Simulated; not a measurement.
**Single-point calculation, with input and output: Sn$_{2}$Ru**

System: Sn$_{2}$Ru (6 atoms in the cell).
Method: DFT r2SCAN, scalar-relativistic, plane waves, PAW, no spin polarisation.

The structure derives from an entry of the Crystallography Open Database. It belongs to a series of runs on one base structure; here: the database's cell and atoms. Figures and captions count atoms from 1; the log counts them from 0 in places.

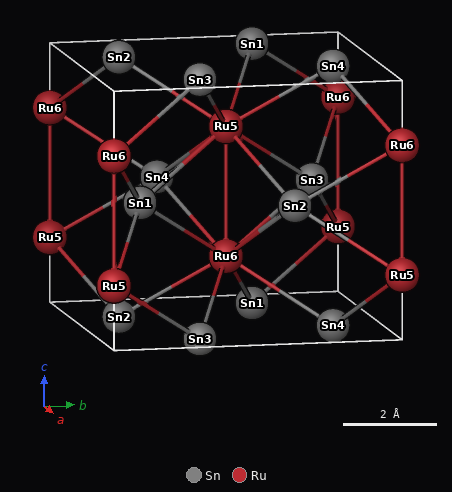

The structure (ball-and-stick view of the cell 2 times as large as that of the calculation, set on its symmetry axes, seen slightly off an axis; atoms are numbered from 1 in the order of the input). An atom can appear more than once, as a periodic image.

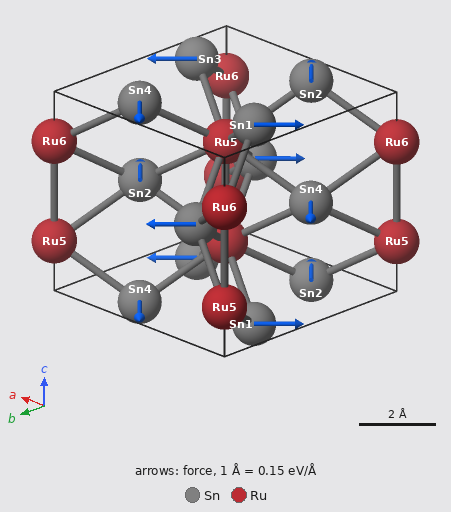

Forces on the atoms as blue arrows (ball-and-stick view of the cell 2 times as large as that of the calculation, set on its symmetry axes, seen at an oblique angle; atoms are numbered from 1 in the order of the input). The largest act on all 4 Sn atoms (0.20 eV/Å). The geometry is not a stationary point of this energy.

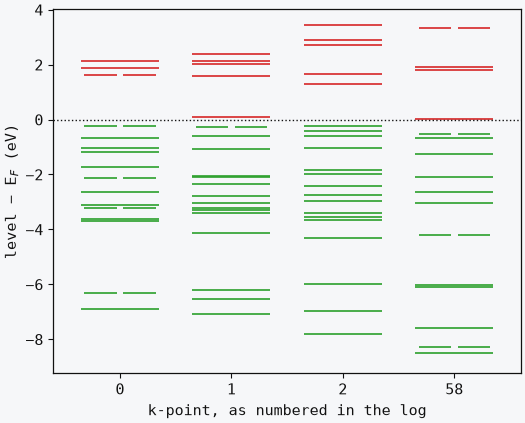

Kohn–Sham levels near the Fermi level (dotted) at the few k-points that the log prints; levels within 0.02 eV of each other stand side by side. The system is metallic on the full mesh.

The input that produced these results follows, with the program's output.

The input
```yaml
crystal:
  lattice:
    - [-3.1945, 3.1945, 2.8465]
    - [3.1945, -3.1945, 2.8465]
    - [3.1945, 3.1945, -2.8465]
  atoms:
    - { symbol: Sn, position: [0.665, 0.165, 0.83] }
    - { symbol: Sn, position: [0.165, 0.335, 0.5] }
    - { symbol: Sn, position: [0.335, 0.835, 0.17] }
    - { symbol: Sn, position: [0.835, 0.665, 0.5] }
    - { symbol: Ru, position: [0.25, 0.25, 0.0] }
    - { symbol: Ru, position: [0.75, 0.75, 0.0] }
basis:
  ecutwfc: 500
kpoints:
  mp_grid: { grid: [8, 8, 8] }
hamiltonian:
  xc: r2scan
scf:
  occupations: { method: gaussian, width: 0.1 }
output:
  forces: true
  stress: true
  eigenvalues: true
  populations: true
```

Launched with:
```bash
dft run input.yaml --threads 1 --pin off --max-ram 2560MiB --backend cpu --events-out ev --progress --plain --runs-dir out
```

What the program printed
```
Engine: dft, x86_64-unknown-linux-gnu
Pseudopotentials: kind: paw
Pseudopotential: Sn, paw, valence charge 14, recommended cutoff 500 eV (meta_gga), Sn.paw
Pseudopotential: Ru, paw, valence charge 16, recommended cutoff 500 eV (meta_gga), Ru.paw
Functional definition: r2SCAN
  parameter k0 = 0.174
  parameter k1 = 0.065
  parameter a1 = 4.9479
  exchange = r2scan_x(k0 = k0, k1 = k1, a1 = a1)
  correlation = r2scan_c
Crystal: 6 atoms, lattice volume = 116.192 Å³
Basis set: ecut = 500 eV, 2959 PW (Γ), exchange–correlation on 160×160×160 points (64 copies of the dense FFT grid, shifted against one another)
Bands: 53, of which v1, the nominal top of the filled ones, is band 44 counted from 1 (43 counted from 0)
Symmetry: 16 space group operations
Space group: I4/mcm (ITA 140), of the structure as read, at distance tolerance 4.9e-5 Å
k-points: 59 of 512
Non-local potential: Sn, projectors of the file, l = 0: 2, l = 1: 2, l = 2: 2, l = 3: 2
Non-local potential: Ru, projectors of the file, l = 0: 3, l = 1: 2, l = 2: 2, l = 3: 1
PAW form: soft (Blöchl's): semilocal exchange-correlation on the pseudo side does not see the compensation charge
PAW frozen core: Sn, regenerated for the run's functional (the file was generated under x = pbe(κ = 0.804, μ = 0.2195149727645171), c = pbe(β = 0.06672455060314922))
PAW frozen core: Ru, regenerated for the run's functional (the file was generated under x = pbe(κ = 0.804, μ = 0.2195149727645171), c = pbe(β = 0.06672455060314922))
PAW one-centre angular grid: Sn, 590 points (default); XC on 249 of its mesh's 2787 points in the sphere
PAW one-centre angular grid: Ru, 590 points (default); XC on 160 Gauss nodes
Initial density: superposition of atomic densities (neutral atoms: chi_scale 0, normalization atom), corrected by the library's trained network
Initial wavefunctions: pseudopotential atomic-orbital guess
Functional: x = r2scan, c = r2scan; τ floored in thin density (d = 2e-4 eV/Å³)
SCF iter   1: F=—  HF=-35936.450506 eV  |F-HF|=—  |Δ(HF+E_count)|=         —  Δρ=1.03e-2  dr2=1.44e-1  dr2_τ=2.35e-2  ethr=1.77e-3  ⟨swp⟩=7.3  Hψ=12261  notcnv=0  defer=24
preconditioner: auto → Kerker (q_TF=auto, 2.605 Å⁻¹)  [metal: Δε(μ)=0.041 eV  Ē_g=17.392 eV  σ=0.100 eV  W_gap=0.23  n_scr=34 (ndim 8)  ℏωp=29.2 eV  f_vac=0.000  D(μ)=4.00/eV (n_scr^D=34)]
SCF iter   2: F=—  HF=-35936.505374 eV  |F-HF|=—  |Δ(HF+E_count)|=   5.49e-2  Δρ=5.36e-3  dr2=1.70e-2  dr2_τ=4.13e-3  ethr=1.64e-4  ⟨swp⟩=2.2  Hψ=4545  notcnv=0  defer=175
SCF iter   3: F=—  HF=-35936.510022 eV  |F-HF|=—  |Δ(HF+E_count)|=   4.65e-3  Δρ=2.65e-3  dr2=7.74e-3  dr2_τ=1.60e-4  ethr=1.93e-5  ⟨swp⟩=2.6  Hψ=5570  notcnv=0  defer=175
SCF iter   4: F=—  HF=-35936.511787 eV  |F-HF|=—  |Δ(HF+E_count)|=   1.77e-3  Δρ=5.96e-4  dr2=4.99e-4  dr2_τ=9.35e-6  ethr=8.79e-6  ⟨swp⟩=2.0  Hψ=3866  notcnv=0  defer=175
SCF iter   5: F=—  HF=-35936.512142 eV  |F-HF|=—  |Δ(HF+E_count)|=   3.56e-4  Δρ=2.13e-4  dr2=7.63e-5  dr2_τ=1.28e-6  ethr=5.67e-7  ⟨swp⟩=2.0  Hψ=3928  notcnv=0  defer=175
SCF iter   6: F=—  HF=-35936.512187 eV  |F-HF|=—  |Δ(HF+E_count)|=   4.43e-5  Δρ=4.96e-5  dr2=3.53e-6  dr2_τ=9.39e-8  ethr=8.67e-8  ⟨swp⟩=2.0  Hψ=3884  notcnv=0  defer=175
SCF iter   7: F=—  HF=-35936.512189 eV  |F-HF|=—  |Δ(HF+E_count)|=   2.56e-6  Δρ=1.52e-5  dr2=2.52e-7  dr2_τ=6.61e-9  ethr=4.01e-9  ⟨swp⟩=2.0  Hψ=5085  notcnv=0  defer=175
SCF iter   8: F=-35936.512189 eV  HF=-35936.512189 eV  |F-HF|=2.77e-8  |Δ(HF+E_count)|=   1.58e-7  Δρ=5.31e-6  dr2=6.15e-8  dr2_τ=3.23e-9  ethr=1.14e-10  ⟨swp⟩=10.5  Hψ=12998  notcnv=0
SCF 1 converged in 8 iterations: F = -35936.512189 eV  dr2 = 6.15e-8
  greatest PAW one-centre occupation: 0.998 electrons in one spin orbital (limit 2), on the Ru atom at site 5 (counted from 0), in its partial waves of l = 1
SCF converged after 8 iterations
Free energy (F): -35936.512189 eV
Harris-Foulkes:  -35936.512189 eV  (|F-HF|=2.77e-8)
Internal energy: -35936.492482 eV  (E = F + TS)
E sigma→0 (E₀):  -35936.502336 eV
Entropy (-TS):   -0.019707 eV (-3.285 meV/atom)
Fermi energy:    15.804570 eV
--- Per-component energies (eV) ---
  E_band       = -432.061498
  E_kinetic    = 1788.882211
  E_local      = -6044.274088  (includes V_loc(G=0)·N_el)
  E_nonlocal   = 562.562401
  E_hartree    = 3041.710042
  E_xc         = -1868.198398
  E_vxc        = -954.467145  (∫ρ·V_xc dr)
  E_paw        = -23608.091622  (= ΣΔE_a)
  E_vpaw       = -1932.583859  (= ΣTr[D̂ρ^β])
  E_aug_tail   = 0.000153  (compensation charges beyond the density's cutoff)
  E_vtau       = 64.415328  (kinetic-family band-sum trace: ∫τ·v_τ [+ j·A + Jᵃ·Aᵃ] dr)
  E_ewald      = -9811.402549
  E_core_change = 2.319368  (= ΣΔE_core)
  E_smearing   = -0.019707  (= −TS)
  E_closure    = 0.000000  (closes the sum)
  Σ components = -35936.512189   (vs F -35936.512189, Δ=0.00e0)
--- Forces (eV/Å), atoms counted from 1 ---
  atom   1  Sn    -0.14050720    -0.14050720     0.00000000
  atom   2  Sn     0.14050720    -0.14050720     0.00000000
  atom   3  Sn     0.14050720     0.14050720     0.00000000
  atom   4  Sn    -0.14050720     0.14050720    -0.00000000
  atom   5  Ru    -0.00000000    -0.00000000     0.00000000
  atom   6  Ru    -0.00000000    -0.00000000     0.00000000
  max |Σ_I F_I| component: 1.73e-17 eV/Å
--- Stress (GPa, compression-positive) ---
        0.808696       0.000000       0.000000
        0.000000       0.808696       0.000000
        0.000000       0.000000       3.318022
  P = ⅓ Tr σ = 1.6451 GPa (16.451 kbar)
--- Band table (eV; the first three rows and the last of 59) ---
  k-point 0: bands = ["-58.3578", "-58.3256", "-27.8597", "-27.6319", "-27.6319", "-27.5939", "-27.5939", "-27.5085", "-6.3807", "-6.3406", "-6.3220", "-6.3153", "-6.3017", "-6.3017", "-6.2693", "-6.2632", "-6.2632", "-6.2162", "-6.2151", "-6.1893", "-6.1893", "-6.1802", "-6.1774", "-6.1427", "-6.1427", "-6.1079", "-6.1079", "-6.0905", "3.7378", "8.9196", "9.4949", "9.4949", "12.1261", "12.1744", "12.5785", "12.5785", "12.7050", "13.1747", "13.6652", "13.6652", "14.0878", "14.6098", "14.7576", "15.1356", "15.5745", "15.5745", "17.4426", "17.4426", "17.6672", "17.9352", "20.9400", "21.5952", "21.5952"]
  k-point 1: bands = ["-58.3578", "-58.3256", "-27.8598", "-27.6324", "-27.6318", "-27.5939", "-27.5939", "-27.5086", "-6.3841", "-6.3520", "-6.3252", "-6.3162", "-6.3038", "-6.2972", "-6.2642", "-6.2565", "-6.2500", "-6.2184", "-6.2153", "-6.1988", "-6.1941", "-6.1729", "-6.1685", "-6.1438", "-6.1433", "-6.1163", "-6.1088", "-6.0843", "3.8715", "8.7218", "9.2659", "9.5808", "11.6638", "12.4036", "12.5189", "12.6009", "12.7566", "13.0313", "13.4441", "13.7169", "13.7517", "14.7316", "15.1983", "15.5220", "15.5390", "15.8810", "17.3749", "17.8415", "17.9442", "18.1957", "20.9149", "21.0100", "21.0595"]
  k-point 2: bands = ["-58.3578", "-58.3256", "-27.8602", "-27.6335", "-27.6317", "-27.5939", "-27.5938", "-27.5087", "-6.3946", "-6.3605", "-6.3420", "-6.3012", "-6.3003", "-6.2915", "-6.2667", "-6.2496", "-6.2464", "-6.2136", "-6.2136", "-6.2021", "-6.1980", "-6.1649", "-6.1514", "-6.1492", "-6.1475", "-6.1293", "-6.1045", "-6.0789", "4.2690", "8.0096", "8.8284", "9.8226", "11.4977", "12.1617", "12.2636", "12.3855", "12.8233", "13.0625", "13.3717", "13.8273", "13.9545", "14.7538", "15.1957", "15.4002", "15.5653", "17.1041", "17.4756", "18.5339", "18.6849", "19.2303", "20.0706", "20.5446", "21.2855"]
  k-point 58: bands = ["-58.3577", "-58.3256", "-27.8616", "-27.6346", "-27.6346", "-27.5937", "-27.5937", "-27.5092", "-6.3949", "-6.3902", "-6.3645", "-6.3343", "-6.2694", "-6.2694", "-6.2607", "-6.2607", "-6.2267", "-6.2206", "-6.2206", "-6.2070", "-6.1660", "-6.1459", "-6.1364", "-6.1364", "-6.1207", "-6.1202", "-6.1145", "-6.1145", "7.3097", "7.5117", "7.5117", "8.2241", "9.6902", "9.7683", "11.6118", "11.6118", "12.7604", "13.1668", "13.7191", "14.5608", "15.1353", "15.2683", "15.2683", "15.8153", "17.6135", "17.7084", "19.1275", "19.1275", "19.9589", "19.9589", "20.4167", "22.3946", "22.3946"]
--- Löwdin populations: 6 sites ---
  site symbol       q [e]
     0     Sn     13.8578
     1     Sn     13.8578
     2     Sn     13.8578
     3     Sn     13.8578
     4     Ru     16.1380
     5     Ru     16.1380
  spilling = 0.003328 (of n_electrons = 88.000000)
```

Key numbers

```json
{"quantity": "outcome", "value": "converged"}
{"quantity": "space group (tolerance 0.01 Å)", "value": "I4/mcm (140)"}
{"quantity": "electrons treated", "value": "88"}
{"quantity": "free energy", "value": "−35936.5122 eV"}
{"quantity": "Fermi energy", "value": "15.805 eV"}
{"quantity": "gap on the k-point mesh", "value": "none (metallic)"}
{"quantity": "pressure", "value": "1.65 GPa"}
{"quantity": "largest force (length of the vector)", "value": "0.199 eV/Å"}
{"quantity": "hardware", "value": "1 thread of Intel Xeon (Sapphire Rapids), 16 GiB of memory available, shared host"}
{"quantity": "wall time", "value": "32 s"}
{"quantity": "peak memory", "value": "0.9 GiB"}
```
